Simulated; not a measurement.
**Run report: WN₂H₂ClF (charge −1), single-point calculation**

WN₂H₂ClF, charge −1, multiplicity 2, computed with UKS wB97M-V/def2-SVP.

Some settings of this run were made unusual or wrong on purpose. The geometry was changed on purpose from one at this level: PBE0-D4/def2-TZVP.

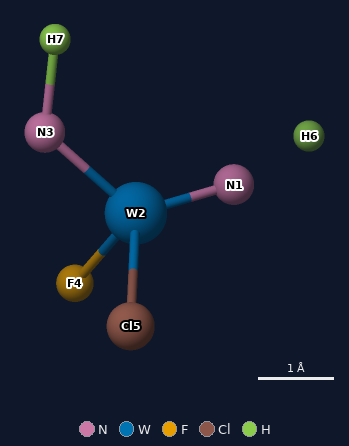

**Figure 1.** The structure (ball-and-stick view, seen at a tilt; atoms are numbered from 1 in the order of the input). Sticks mark near contacts.

**Input**
```yaml
crystal:
  periodic: [false, false, false]
  atoms:
    - {symbol: N, position_ang: [-0.873508, 0.493614, 0.775299]}
    - {symbol: W, position_ang: [-0.117077, -0.012221, -0.294961]}
    - {symbol: N, position_ang: [1.298118, -0.905392, -0.105178]}
    - {symbol: F, position_ang: [-1.066563, -1.120543, -1.389374]}
    - {symbol: Cl, position_ang: [0.503164, 1.622808, -1.768117]}
    - {symbol: H, position_ang: [-1.535023, 0.538761, 1.926912]}
    - {symbol: H, position_ang: [1.997184, -1.036835, 0.974600]}
basis:
  gaussian: {orbitals: def2-SVP, final_grid: {core_spheres: 1, valence_spheres: 1, degree: 1}}
total_charge: -1
magnetization: {spin_polarized: true, initial_magnetization: 1}
hamiltonian: {xc: {name: wB97M-V}}
```

Machine: 4 threads of AMD EPYC, 54 GiB of memory available, shared host.

Command:
```bash
dft run in.yaml --threads 4 --pin off --events-out ev --progress --plain --max-ram 10444MiB
```

**The program's output**
```
Functional definition: wB97M-V
  name "wB97M-V"
  cite "Mardirossian & Head-Gordon, J. Chem. Phys. 144, 214110 (2016) doi:10.1063/1.4952647"
  cite "Becke, J. Chem. Phys. 107, 8554 (1997) doi:10.1063/1.475007"
  cite "Vydrov & Van Voorhis, J. Chem. Phys. 133, 244103 (2010) doi:10.1063/1.3521275"
  # Of w^i u^j: cxij and so on, Table III.
  parameter omega = 0.3/bohr
  parameter cx = 0.15
  parameter cx01 = 1.007
  parameter cx10 = 0.259
  parameter css00 = 0.443
  parameter css04 = -1.437
  parameter css10 = -4.535
  parameter css20 = -3.390
  parameter css43 = 4.278
  parameter cos00 = 1.000
  parameter cos10 = 1.358
  parameter cos20 = 2.924
  parameter cos21 = -8.812
  parameter cos60 = -1.390
  parameter cos61 = 9.142
  parameter b = 6.0
  parameter c = 0.01
  gx(w, u) = 1 - cx + cx01*u + cx10*w
  gss(w, u) = css00 + css04*u^4 + css10*w + css20*w^2 + css43*w^4*u^3
  gos(w, u) = cos00 + cos10*w + (cos20 + cos21*u)*w^2 + (cos60 + cos61*u)*w^6
  exchange = spin_sum(e_x_unif_sr(omega)*gx(b97_w, b97_u_x)) + cx*exact_x_sr(omega) + exact_x_lr(omega)
  correlation = spin_sum(e_c_pw_mod_same_spin*gss(b97_w, b97_u_same))
      + integral(e_c_pw_mod_opposite_spin*gos(b97_w_opposite, b97_u_opposite)) + vv10(b, c)
991 factors; integrals over basis functions are off by at most 7.0e-4 eV
227 factors; integrals over basis functions are off by at most 7.7e-5 eV
mean field evaluation 1: about -20051.9755 eV, gradient 4.4e1 eV
mean field evaluation 2: about -20039.6419 eV, gradient 7.4e1 eV
mean field evaluation 4: about -20059.8755 eV, gradient 3.3e0 eV
mean field evaluation 8: about -20105.9015 eV, gradient 5.1e1 eV
mean field evaluation 16: about -20136.7833 eV, gradient 1.7e0 eV
mean field evaluation 32: about -20137.2264 eV, gradient 8.5e-3 eV
mean field -20137.22639959 eV, -740.0294206825 hartree, gradient 1.0e-5 eV, S^2 0.892346; 6 other end points of the search recorded, 0 dependent functions left out
reference -20137.22651882 eV, -740.0294250643 hartree; 29, 28 occupied and 73, 74 virtual orbitals, 991 factors
Total energy: -20137.22651882 eV, -740.0294250643 hartree
```

**What the run reported**

```tsv
quantity	value
outcome	converged
total energy	−20137.2265 eV
⟨S²⟩	0.892
SCF solution under orbital rotations	stable
wall time	21 s (CPU time 78 s)
peak memory	0.36 GiB
```

A setting was made wrong on purpose: grid. The program still converged; that alone doesn't make its numbers results for the intended system. ⟨S²⟩ is 0.89 against 0.75 for a pure state: the solution is spin-contaminated.
